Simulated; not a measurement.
# YbS (Fm-3m): from the cell to its phonons, part 2 of 2

Wanted: phonon frequencies of YbS (Fm-3m) and what follows from them.

DFT PBEsol+U, scalar-relativistic, plane waves, PAW.

So far. Step 3 (Tight relaxation): The forces vanish by symmetry and the pressure is 0.000 GPa, within the tolerances set. The cell now holds 21.93 Å³/atom. The relaxed cell has a = 5.598 Å (conventional setting).

The database entry behind the starting cell differs from later determinations by our own check (about 0.3 % short), so it need not match the best structure at ambient conditions.

## (4) Linear response at the zone centre

The zone centre is the only wavevector solved here; it holds the modes that light can see, as far as symmetry allows. The response to a homogeneous field gives the Born charges and the dielectric tensor.

Contents of input.yaml:

```yaml
crystal:
  lattice:
    - [0.0, 2.7992472141, 2.7992472141]
    - [2.7992472141, 0.0, 2.7992472141]
    - [2.7992472141, 2.7992472141, 0.0]
  atoms:
    - { symbol: Yb, position: [0.5, 0.5, 0.5] }
    - { symbol: S, position: [0.0, 0.0, 0.0] }
kpoints:
  mp_grid: { grid: [8, 8, 8] }
hamiltonian:
  xc: pbesol
  hubbard: { sites: [{ species: Yb, l: f, u_eff: 6.0 }] }
scf:
  occupations: { method: fixed }
  convergence: { dr2_threshold: 1.0e-10 }
output:
  eigenvalues: true
phonons:
  method: dfpt
  dielectric: true
  rigid_motions: translations
```

Started as:

```
> dft run input.yaml --threads 4 --pin off --max-ram 7168MiB --backend cpu --events-out ev --progress --plain --runs-dir out
```

Numbers of over 12 decimals in the logs are rounded to 6 here.

Log:

```text
[...]
Crystal: 2 atoms, lattice volume = 43.869 Å³
Basis set: ecut = 420 eV, 869 PW (Γ), exchange–correlation on 54×54×54 points (8 copies of the dense FFT grid, shifted against one another)
Bands: 19, of which v1, the nominal top of the filled ones, is band 15 counted from 1 (14 counted from 0)
Symmetry: 48 space group operations
k-points: 59 of 512 (irreducible under 8 space group operations, time reversal used)
[...]
SCF iter   1: F=—  HF=-14565.684194 eV  |F-HF|=—  |Δ(HF+E_count)|=         —  Δρ=4.73e-2  dr2=1.06e0  ethr=3.10e-3  ⟨swp⟩=5.0  Hψ=4658  notcnv=0  defer=84
[...]
SCF iter  11: F=-14565.430900 eV  HF=-14565.430900 eV  |F-HF|=3.64e-12  |Δ(HF+E_count)|=  1.13e-10  Δρ=5.24e-8  dr2=8.65e-13  ethr=1.00e-12  ⟨swp⟩=9.4  Hψ=8306  notcnv=0
SCF 1 converged in 11 iterations: F = -14565.430900 eV  dr2 = 8.65e-13
[...]
NSCF: frozen V_eff on 5 k-points
DFPT response loops at Γ: preconditioner auto → none (the input reference at scf.mixing.eps_inf says where Resta's filter doesn't serve); β = 0.50; Broyden in place of MSR1
── the response to a field inside a basis, on 8×8×8 k-points: an SCF that follows is theirs, and a resumed run solves both again ──
Bands: 16, of which v1, the nominal top of the filled ones, is band 15 counted from 1 (14 counted from 0)
k-points: 60 of 512 (irreducible under 12 space group operations)
[...]
Eigensolver: Dense (60 Hₖ)
SCF iter   1: F=—  HF=-14565.429761 eV  |F-HF|=—  |Δ(HF+E_count)|=         —  Δρ=1.58e-4  dr2=2.08e-6  ethr=1.00e-1
[...]
SCF iter   6: F=-14565.429761 eV  HF=-14565.429761 eV  |F-HF|=2.73e-11  |Δ(HF+E_count)|=   5.38e-9  Δρ=3.86e-7  dr2=2.01e-11  ethr=1.12e-11
SCF 1 converged in 6 iterations: F = -14565.429761 eV  dr2 = 2.01e-11
[...]
WARN: field response: ε∞ stands inside a basis, on 8×8×8 points; the force constants stand on the 8×8×8 k-mesh, whose period is 11.85 times the interband length at k = (0.0000, -0.5000, -0.5000), direct gap 1.017 eV, under 14: take them and everything formed from them as unconverged, and compare with a denser kpoints.mp_grid
SCF converged after 11 iterations
Free energy (F): -14565.430900 eV
[...]
Internal energy: -14565.430900 eV  (E = F + TS)
E sigma→0 (E₀):  -14565.430900 eV
Fermi energy:    11.188605 eV
[...]
--- Band table (eV; the first three rows and the last of 59) ---
  k-point 0: bands = [... 11 lower, 10.4281, 11.1886, 11.1886, 11.1886, 13.7173, 14.1611, 14.1611, 14.1611]
  k-point 1: bands = [... 11 lower, 10.4287, 10.8301, 10.9519, 10.9519, 14.0662, 14.4968, 14.4968, 14.7986]
  k-point 2: bands = [... 11 lower, 10.4302, 10.5440, 10.6160, 10.6160, 14.3119, 15.3644, 15.3644, 16.4604]
  k-point 58: bands = [... 11 lower, 10.3741, 10.4046, 10.4126, 10.5054, 15.0600, 15.0600, 16.1304, 18.0883]
Occupation matrices written to <dir>
--- Phonons (Γ-DFPT): 2 representative perturbations + reference, on 59 of 512 k-points (Σ response iterations 17) ---
  k mesh reduced under 8 symmetry operations, with k and −k counted as one. Each operation leaves every solved perturbation unchanged. A smaller set is not considered because the run has a Hubbard term
  ASR residual: 2.322e-5 → 0.000e0 eV/Å²; symmetrization residual: 3.578e-7 eV/Å²
  ASR residual per site (eV/Å²): 2.32e-5 1.73e-5
  Γ frequencies (cm⁻¹): 0.00 0.00 0.00 195.04 195.04 195.04
  ε∞ (high-frequency dielectric tensor):
        7.841526     0.000000     0.000000
        0.000000     7.841526    -0.000000
        0.000000    -0.000000     7.841526
  ε⁰ (static dielectric tensor: ions relaxed, cell fixed):
       14.727758     0.000000    -0.000000
        0.000000    14.727758    -0.000000
       -0.000000    -0.000000    14.727758
  ε⁰ − ε∞ (ionic part):
        6.886232     0.000000    -0.000000
        0.000000     6.886232    -0.000000
       -0.000000    -0.000000     6.886232
  softest optical mode at Γ: 195.04 cm⁻¹; the repairs (sum rule, projections) moved no ω² at Γ by more than (0.41 cm⁻¹)²
  Born effective charges Z* (e; rows j = field, columns β = displacement):
    site 0:
         2.51339   -0.00000    0.00000
         0.00000    2.51339   -0.00000
        -0.00000   -0.00000    2.51339
    site 1:
        -2.51339    0.00000   -0.00000
        -0.00000   -2.51339    0.00000
         0.00000    0.00000   -2.51339
  Z* charge neutrality: 8.043e-4 e pre-enforcement
  solved inside a basis spanned on kpoints, on 8×8×8 k-points, its susceptibility summed on 12×12×12: ε∞ is read to err by 2.6e-2, Z* by 2.5e-2 e (field_mesh: kpoints solves on kpoints); Z* is corrected for what the basis lacks
  optical modes at Γ without the LO–TO term, one row a degenerate level:
      ω (cm⁻¹)  modes    IR ((D/Å)²/amu)
        195.04      3            16.1643
  optical modes at Γ + LO–TO along q̂ = [1.0000, 0.0000, 0.0000]:
      ω (cm⁻¹)  modes    IR ((D/Å)²/amu)
        195.04      2            10.7762
        267.30      1             5.3881
  optical modes at Γ + LO–TO along q̂ = [0.0000, 1.0000, 0.0000]:
      ω (cm⁻¹)  modes    IR ((D/Å)²/amu)
        195.04      2            10.7762
        267.30      1             5.3881
  optical modes at Γ + LO–TO along q̂ = [0.0000, 0.0000, 1.0000]:
      ω (cm⁻¹)  modes    IR ((D/Å)²/amu)
        195.04      2            10.7762
        267.30      1             5.3881
```

Wall time 22 s (4 threads of Arm Neoverse V2, shared host); peak memory 0.62 GiB; 77 s of CPU time.

This step gave:

```
sum-rule residual before enforcement                    : 2.32e-5 eV/Å²
miss of the charge sum rule                             : 8.04e-4 e
estimated error of the dielectric tensor                : 0.02618
estimated error of the Born charges                     : 0.02506 e
point group                                             : m-3m
highest optical mode at the zone centre (no LO-TO term) : 195.0 cm⁻¹
lowest optical zone-centre mode                         : 195.0 cm⁻¹
mean high-frequency dielectric constant                 : 7.841
largest Born charge (third of the trace)                : 2.513 e
mean static dielectric constant                         : 14.73
top of the zone-centre spectrum with the field          : 267.3 cm⁻¹
```

Without the LO-TO term. Patterns of degenerate modes are one choice out of their space. The modes at Γ (shares of kinetic energy by element, %):

| mode | frequency (cm⁻¹) | symmetry | Yb % | S % |
| --- | --- | --- | --- | --- |
| 1 | 0.0 | acoustic | 84 | 16 |
| 2 | 0.0 | acoustic | 84 | 16 |
| 3 | 0.0 | acoustic | 84 | 16 |
| 4 | 195.0 | T1u | 16 | 84 |
| 5 | 195.0 | T1u | 16 | 84 |
| 6 | 195.0 | T1u | 16 | 84 |

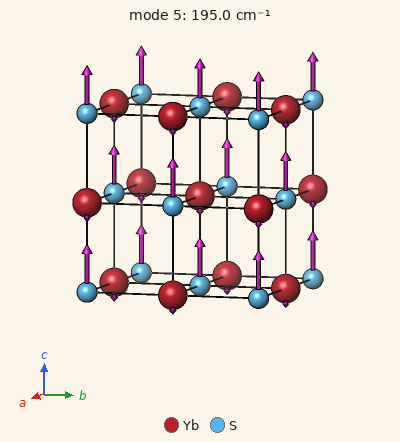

Displacement patterns of mode 5 at Γ; arrows are exaggerated. Some periodic images of atoms are drawn too.

Optical modes at the zone centre, without and with the macroscopic field of the longitudinal modes; each column is sorted by frequency, so a row need not hold one and the same mode. Modes with and without the field, by row:

| rank among optical modes | no field (cm⁻¹) | q along (1, 0, 0) (cm⁻¹) |
| --- | --- | --- |
| 1 | 195 | 195 |
| 2 | 195 | 195 |
| 3 | 195 | 267.3 |

Born charge (rows field, columns displacement) (e), principal values of the symmetric part by kind of site:

| atom | atoms with these values | low | middle | high | mean |
| --- | --- | --- | --- | --- | --- |
| Yb1 | 1 | 2.51 | 2.51 | 2.51 | 2.51 |
| S2 | 1 | -2.51 | -2.51 | -2.51 | -2.51 |

In full for S2:

```
-2.51  0.00  0.00
 0.00 -2.51  0.00
 0.00  0.00 -2.51
```

High-frequency dielectric tensor:

```
7.84 0.00 0.00
0.00 7.84 0.00
0.00 0.00 7.84
```

Static dielectric tensor (ions relaxed, fixed cell):

```
14.73  0.00  0.00
 0.00 14.73  0.00
 0.00  0.00 14.73
```

Transverse modes. Infrared lines, with heights relative to the strongest:

| position (cm⁻¹) | label | relative intensity |
| --- | --- | --- |
| 195 | T1u | 100 |

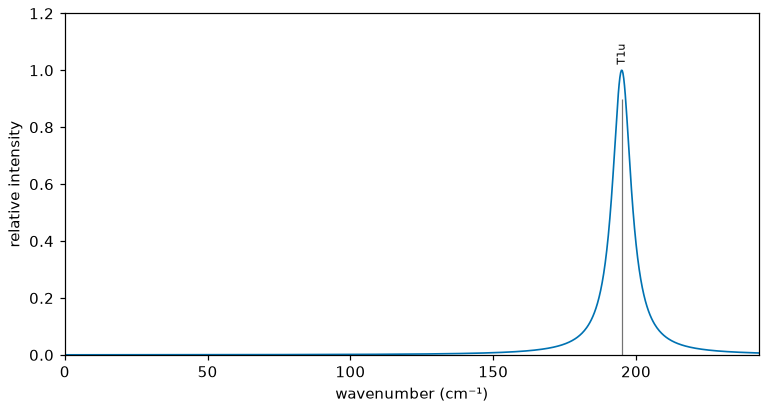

The infrared spectrum, broadened with Lorentzians of width 8 cm⁻¹; bars mark the lines.

Before it was imposed, the acoustic sum rule was missed by 2.3e-5 eV/Å² and the charge sum rule by 8.0e-4 e. Small misses are needed for a sound result but don't prove that mesh and cutoff are converged. The lowest optical mode is real, 195 cm⁻¹.

The log warns of the k mesh: “the force constants stand on the 8×8×8 k-mesh, whose period is 11.85 times the interband length at k = (0.0000, -0.5000, -0.5000), direct gap 1.017 eV, under 14: take them and everything formed from them as unconverged”.

## (5) What came out

```json
{"space group after relaxation (within 0.01 Å)": "Fm-3m", "volume per atom": "21.9 Å³", "gap on the k-mesh": "0.625 eV", "highest optical mode at the zone centre (no LO-TO term)": "195 cm⁻¹", "top of the zone-centre spectrum with the field": "267 cm⁻¹", "lowest optical zone-centre mode": "195 cm⁻¹", "mean high-frequency dielectric constant": "7.84", "mean static dielectric constant": "14.7", "largest Born charge (third of the trace)": "2.51 e", "imaginary modes at Γ (the only wavevector solved)": "none"}
```

The structure is stable against zone-centre distortions, since no mode there is imaginary; other wavevectors were not solved, so zone-boundary instabilities are untested. Without the field, the optical modes at Γ form one degenerate level at 195 cm⁻¹. No dispersion was computed. The highest mode in this list at Γ, 195.0 cm⁻¹, is mostly motion of S (84 % of the kinetic energy). With the macroscopic field of the longitudinal modes the top of the zone-centre spectrum lies at 267 cm⁻¹, against 195 cm⁻¹ without it. Lattice motion raises the mean dielectric constant from 7.841 to 14.73. The strongest infrared line is at 195 cm⁻¹. With the field response the log warns that the k mesh is coarse for the force constants too, so the frequencies may not be converged. The phonon runs are without spin polarisation, although Yb often carries a moment. Spin-orbit coupling is left out, which can matter for the heavy elements here. These are harmonic frequencies at zero temperature: anharmonic shifts, linewidths and thermal expansion are left out.

[Logs are printed without paths, hosts, clocks, repeated set-up lines and the standing remarks that a program may print on its own settings, such as how far it seeks lower states.]

[Hosts, paths, dates, database ids (printed as entryN), source tags and the programs' standing remarks are cut or masked in the printed files.]
